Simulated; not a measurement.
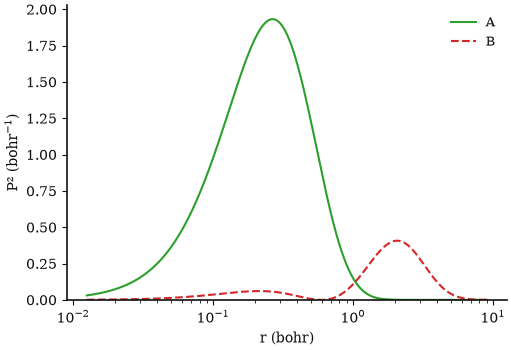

Atomic beryllium (Be) in the configuration [He] 2s2. Level of theory: scalar-relativistic Kohn-Sham, MS2 meta-GGA, spin-polarised, spherical densities, finite nucleus. Computed with the in-house radial solver.

The plot shows the radial probability densities P² of 1s and 2s.

Q: Which curve belongs to which orbital?

Answer: A is 1s; B is 2s. 1s: outer maximum at 0.266 bohr, ⟨r⟩ = 0.418 bohr, 0 nodes, eigenvalue −108.0 eV; 2s: outer maximum at 2.06 bohr, ⟨r⟩ = 2.60 bohr, 1 node, eigenvalue −5.88 eV.

Time and hardware: the run behind this took 0.68 s of wall time on one thread (processor not recorded).
